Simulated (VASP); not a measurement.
# ZnCu2SnSe4: formation energy of Te on the Se site, part 4 of 5

Aim: the formation energy and local structure of Te on the Se site in ZnCu2SnSe4. The start is a computed cell from the Materials Project.

VASP 6.6.1, plane waves and PAW; the level of theory is named at each step.

So far. Step 5 (Reference Te): The run ended after 14 ionic steps, 0.114 eV below its first step, once forces and stress met EDIFFG = -0.02. Step 5 (Reference Te): Energy at zero smearing: -10.57891 eV.

## 6. Reference Se

This step: PBEsol; plane waves and PAW (Se) (VASP 6.6.1).

System of this step: Se. It takes space group P3_121 (No. 152, trigonal). Conventional cell: a = 4.505 Å, b = 4.505 Å, c = 4.979 Å, α = 90.00°, β = 90.00°, γ = 120.00°. Se has 2 Se at 2.38 Å nearest.

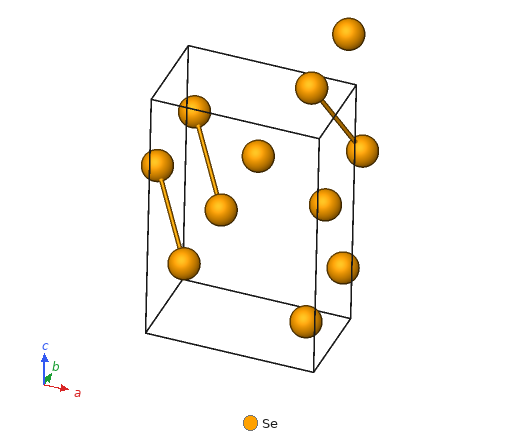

The cell of this step (selenium orange). Bonds to atoms that aren't drawn are left out. 1×2×1 cells are drawn. Some periodic images of atoms are drawn too.

The reference for Se is its crystal, relaxed at the cutoff of the large cell.

Contents of INCAR:

```
SYSTEM = Se
PREC = Normal
ENCUT = 300
EDIFF = 1E-05
NELM = 120
ISMEAR = 0
SIGMA = 0.1
LREAL = Auto
ALGO = Fast
GGA = PS
NBANDS = 15
LORBIT = 11
LWAVE = .FALSE.
LCHARG = .FALSE.
KPAR = 4
LASPH = .TRUE.
IBRION = 2
NSW = 25
ISIF = 3
EDIFFG = -0.02
POTIM = 0.4
```

Contents of POSCAR:

```
Se
1.0
    4.5048207049      0.0000000000      0.0000000000
   -2.2524103524      3.9012891699      0.0000000000
    0.0000000000      0.0000000000      4.9787963167
Se
3
Direct
    0.2178929800      0.0000000000      0.3333333300
    0.0000000000      0.2178929800      0.6666666700
    0.7821070200      0.7821070200      0.0000000000
```

Contents of KPOINTS:

```
Automatic mesh
0
Gamma
7 7 6
0 0 0
```

PAW data sets: Se (PBE family, release 64).

Started as:

```
mpirun -np 4 vasp_std
```

Output:

```text
[banner, memory and clock lines left out]
running    4 mpi-ranks, on    1 nodes
 distrk:  each k-point on    1 cores,    4 groups
 distr:  one band on    1 cores,    1 groups

 POSCAR found type information on POSCAR Se
 POSCAR found :  1 types and       3 ions
 [... a notice as in an earlier step ...]

 [... a notice as in an earlier step ...]

 LDA part: xc-table for (Slater+PW92), standard interpolation
 POSCAR, INCAR and KPOINTS ok, starting setup
 FFT: planning ... GRIDC
 FFT: planning ... GRID_SOFT
 FFT: planning ... GRID
 WAVECAR not read
 entering main loop
       N       E                     dE             d eps       ncg     rms          rms(c)
DAV:   1     0.613584892482E+02    0.61358E+02   -0.52524E+03  1200   0.637E+02
DAV:   2    -0.772800234981E+01   -0.69086E+02   -0.66274E+02  1613   0.136E+02
DAV:   3    -0.115202390360E+02   -0.37922E+01   -0.37810E+01  1410   0.368E+01
DAV:   4    -0.115448072236E+02   -0.24568E-01   -0.24562E-01  1613   0.353E+00
DAV:   5    -0.115450035490E+02   -0.19633E-03   -0.19632E-03  1452   0.298E-01    0.681E+00
RMM:   6    -0.114676054402E+02    0.77398E-01   -0.34969E-02  1200   0.109E+00    0.411E+00
RMM:   7    -0.114370275704E+02    0.30578E-01   -0.73453E-02  1205   0.173E+00    0.199E-01
RMM:   8    -0.114364237556E+02    0.60381E-03   -0.65027E-03  1200   0.566E-01    0.409E-02
RMM:   9    -0.114364904644E+02   -0.66709E-04   -0.57163E-04  1200   0.180E-01    0.353E-02
RMM:  10    -0.114365080258E+02   -0.17561E-04   -0.93733E-05  1188   0.707E-02    0.207E-02
RMM:  11    -0.114365087290E+02   -0.70323E-06   -0.27605E-05   925   0.346E-02
   1 F= -.11436509E+02 E0= -.11436509E+02  d E =-.114365E+02
 curvature:   0.00 expect dE= 0.000E+00 dE for cont linesearch  0.000E+00
 trial: gam= 0.00000 g(F)=  0.442E-02 g(S)=  0.685E-02 ort = 0.000E+00 (trialstep = 0.100E+01)
 search vector abs. value=  0.113E-01
 bond charge predicted
       N       E                     dE             d eps       ncg     rms          rms(c)
DAV:   1    -0.114613292894E+02   -0.24821E-01   -0.52060E-01  1228   0.387E+00    0.506E-01
RMM:   2    -0.114508433943E+02    0.10486E-01   -0.19213E-02  1200   0.805E-01    0.265E-01
RMM:   3    -0.114474149476E+02    0.34284E-02   -0.12734E-02  1200   0.582E-01    0.848E-02
RMM:   4    -0.114475036814E+02   -0.88734E-04   -0.83437E-04  1200   0.196E-01    0.557E-02
RMM:   5    -0.114475237355E+02   -0.20054E-04   -0.14374E-04  1200   0.751E-02    0.246E-02
RMM:   6    -0.114475268692E+02   -0.31336E-05   -0.19260E-05   910   0.298E-02
   2 F= -.11447527E+02 E0= -.11447527E+02  d E =-.110181E-01
[... from here on, the cycles between the ionic steps are left out ...]
   3 F= -.11476631E+02 E0= -.11476631E+02  d E =-.401223E-01
   4 F= -.11501616E+02 E0= -.11501616E+02  d E =-.651070E-01
   5 F= -.11504865E+02 E0= -.11504865E+02  d E =-.324961E-02
   6 F= -.11513678E+02 E0= -.11513678E+02  d E =-.120619E-01
   7 F= -.11527111E+02 E0= -.11527111E+02  d E =-.254952E-01
   8 F= -.11538308E+02 E0= -.11538308E+02  d E =-.366919E-01
   9 F= -.11545396E+02 E0= -.11545396E+02  d E =-.708865E-02
  10 F= -.11553166E+02 E0= -.11553166E+02  d E =-.148581E-01
  11 F= -.11553167E+02 E0= -.11553167E+02  d E =-.148597E-01
  12 F= -.11553182E+02 E0= -.11553182E+02  d E =-.148740E-01
  13 F= -.11553183E+02 E0= -.11553183E+02  d E =-.148756E-01
  14 F= -.11554044E+02 E0= -.11554044E+02  d E =-.860935E-03
  15 F= -.11556215E+02 E0= -.11556215E+02  d E =-.303133E-02
  16 F= -.11558710E+02 E0= -.11558710E+02  d E =-.552700E-02
  17 F= -.11559021E+02 E0= -.11559021E+02  d E =-.583723E-02
  18 F= -.11559283E+02 E0= -.11559283E+02  d E =-.262940E-03
  19 F= -.11559324E+02 E0= -.11559324E+02  d E =-.303543E-03
  20 F= -.11559532E+02 E0= -.11559532E+02  d E =-.207763E-03
 ZBRENT: can't locate minimum, use default step
 trial-energy change:   -0.000208  1 .order   -0.000212   -0.000223   -0.000200
 step:   2.1524(harm=  5.0645)  dis= 0.00472  next Energy=   -11.560376 (dE=-0.105E-02)
 bond charge predicted
       N       E                     dE             d eps       ncg     rms          rms(c)
DAV:   1    -0.115616986618E+02   -0.21677E-02   -0.99337E-02  1214   0.173E+00    0.207E-01
RMM:   2    -0.115604578899E+02    0.12408E-02   -0.38341E-03  1200   0.383E-01    0.109E-01
RMM:   3    -0.115599572179E+02    0.50067E-03   -0.14862E-03  1200   0.214E-01    0.403E-02
RMM:   4    -0.115599629604E+02   -0.57425E-05   -0.15303E-04  1200   0.804E-02    0.219E-02
RMM:   5    -0.115599653680E+02   -0.24076E-05   -0.14931E-05   858   0.254E-02
  21 F= -.11559965E+02 E0= -.11559965E+02  d E =-.641317E-03
 curvature:  -3.33 expect dE=-0.247E-03 dE for cont linesearch -0.129E-03
 trial: gam=-0.21465 g(F)=  0.177E-04 g(S)=  0.564E-04 ort = 0.190E-03 (trialstep = 0.861E+00)
 search vector abs. value=  0.355E-04
 reached required accuracy - stopping structural energy minimisation
```

Elapsed: 24 s, on 4 MPI ranks of Intel Xeon 6975P-C (Granite Rapids), shared host; peak memory 0.59 GiB.

OUTCAR, selected parts (step 6):

```text
   k-points           NKPTS =     40   k-points in BZ     NKDIM =     40   number of bands    NBANDS=     15

   ENCUT  =  300.0 eV  22.05 Ry    4.70 a.u.   6.36  6.36  7.03*2*pi/ulx,y,z

   NELECT =      18.0000    total number of electrons

 E-fermi :   4.1385

 k-point     1 :       0.0000    0.0000    0.0000
  band No.  band energies     occupation
    ...
      5       0.2918      2.00000
      6       0.2918      2.00000
      7       1.8391      2.00000
      8       1.8391      2.00000
      9       3.1841      2.00000
     10       5.1507      0.00000
     11       5.1507      0.00000
     12       5.7772      0.00000
     13       9.9845      0.00000
     14       9.9845      0.00000
    ...

  Total       -0.0337608     -0.0337608     -0.0459032     -0.0000000     -0.0000000     -0.0000000
  in kB       -0.7467036     -0.7467036     -1.0152622     -0.0000000     -0.0000000     -0.0000000
  external PRESSURE =      -0.8362231 kB  Pullay stress =       0.0000000 kB

 POSITION                                       TOTAL-FORCE (eV/Angst)
 -----------------------------------------------------------------------------------
      1.00417     -0.00000      1.71246         0.012375     -0.000000     -0.000000
      3.53299      0.86963      3.42492        -0.006188      0.010717      0.000000
      1.51546      2.62485     -0.00000        -0.006188     -0.010717      0.000000
 -----------------------------------------------------------------------------------
    total drift:                                0.000002     -0.000005      0.000000

  FREE ENERGIE OF THE ION-ELECTRON SYSTEM (eV)
  ---------------------------------------------------
  free  energy   TOTEN  =       -11.5599653680 eV

  energy  without entropy=      -11.5599653680  energy(sigma->0) =      -11.55996537

[... 3 parts as in an earlier step ...]

[... 13 further parts left out ...]
```

CONTCAR:

```
Se
   1.00000000000000
     4.0350772463153950   -0.0000000000057993   -0.0000000000000000
    -2.0175386231179342    3.4944794015185194    0.0000000000000000
    -0.0000000000000000    0.0000000000000000    5.1373750180724898
  Se
     3
Direct
     0.2488589824916581    0.0000000000000163    0.3333333300000021
     0.9999999999999973    0.2488589824916206    0.6666666699999979
     0.7511410175083443    0.7511410175083630    0.0000000000000000
```

The steps of the relaxation:

```tsv
step	energy less that of the first step (eV)	largest force (eV/Å)	pressure (GPa)	volume (Å³)
1	0.0000	0.1953	-0.69	87.50
2	-0.0110	0.2177	-0.53	86.24
3	-0.0401	0.3025	0.15	82.52
4	-0.0651	0.4970	2.38	75.35
5	-0.0684	0.4762	2.32	75.14
6	-0.0772	0.4146	2.17	74.50
7	-0.0906	0.3040	2.07	73.23
8	-0.1018	0.1336	2.07	70.70
9	-0.1089	0.0801	1.43	71.37
10	-0.1167	0.0572	0.01	73.06
11	-0.1167	0.0702	-0.18	73.24
12	-0.1167	0.0667	-0.16	73.19
13	-0.1167	0.0626	-0.11	73.14
14	-0.1175	0.0533	-0.10	73.12
15	-0.1197	0.0264	-0.06	73.07
16	-0.1222	0.0247	0.01	72.96
17	-0.1225	0.0507	0.04	72.90
18	-0.1228	0.0251	-0.12	72.94
19	-0.1228	0.0101	-0.23	72.97
20	-0.1230	0.0111	-0.20	72.83
21	-0.1235	0.0124	-0.08	72.44
```

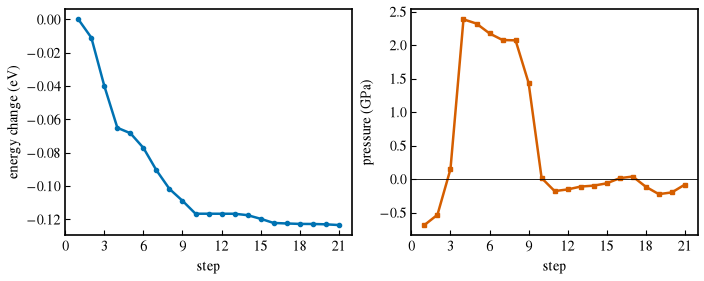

Energy and pressure along the relaxation.

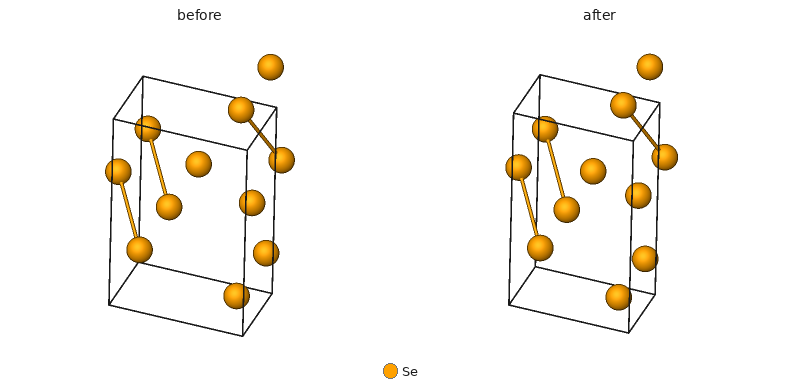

The structure before and after the relaxation, drawn at the same scale. Bonds to atoms that aren't drawn are left out.

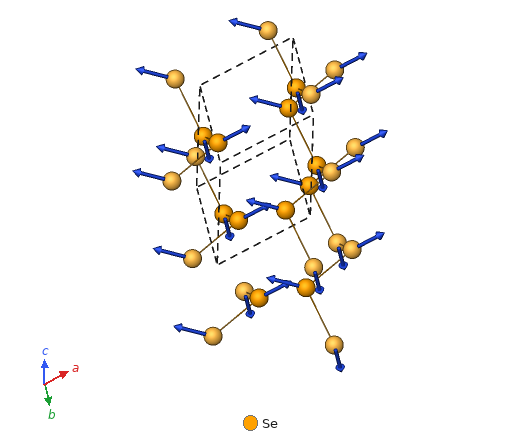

Displacements in the relaxation, exaggerated, measured against the changing cell; the longest in the cell stands for 0.12 Å. 1×2×1 cells are drawn. Some periodic images of atoms are drawn too.

```tsv
conventional cell, symmetrised	before	after	change
a (Å)	4.505	4.035	-10.4 %
b (Å)	4.505	4.035	-10.4 %
c (Å)	4.979	5.137	+3.2 %
volume (Å³/atom)	29.17	24.15	-17.2 %
```

The atoms that moved most (Å, as changes of fractional coordinates times the final cell):

```tsv
atom	dx	dy	dz	length
Se1	0.125	0.000	0.000	0.125
Se3	-0.062	-0.108	0.000	0.125
Se2	-0.062	0.108	0.000	0.125
```

Final coordinates:

```cif
data_structure
_symmetry_space_group_name_H-M 'P 1'
_symmetry_Int_Tables_number 1
_cell_length_a 4.0351
_cell_length_b 4.0351
_cell_length_c 5.1374
_cell_angle_alpha 90.000
_cell_angle_beta 90.000
_cell_angle_gamma 120.000
_cell_volume 72.44
loop_
_atom_site_label
_atom_site_type_symbol
_atom_site_fract_x
_atom_site_fract_y
_atom_site_fract_z
_atom_site_occupancy
Se1 Se 0.24886 0.00000 0.33333 1
Se2 Se 0.00000 0.24886 0.66667 1
Se3 Se 0.75114 0.75114 0.00000 1
```

Numbers from this step:

- electronic cycles: 107
- free energy (TOTEN): -11.56 eV
- Fermi energy: 4.138 eV
- gap on the k-mesh: 0.8927 eV
- least direct gap on the k-mesh: 1.103 eV

The run ended after 21 ionic steps, 0.123 eV below its first step, once forces and stress met EDIFFG = -0.02.

Energy at zero smearing: -11.55997 eV.

(Part 4 of 5 ends here.)

[Lines on the potential files, build, host, timing and source positions are cut from VASP's logs without a mark.]

[Logs are printed without paths, hosts, clocks, repeated set-up lines and the standing remarks that a program may print on its own settings, such as how far it seeks lower states.]

[Hosts, paths, dates, database ids (printed as entryN), source tags and the programs' standing remarks are cut or masked in the printed files.]

[Runs that stopped without an error message from VASP are left out.]

[In band tables of VASP the shares of atoms and orbitals are scaled to a sum of 1 inside the atoms' spheres.]
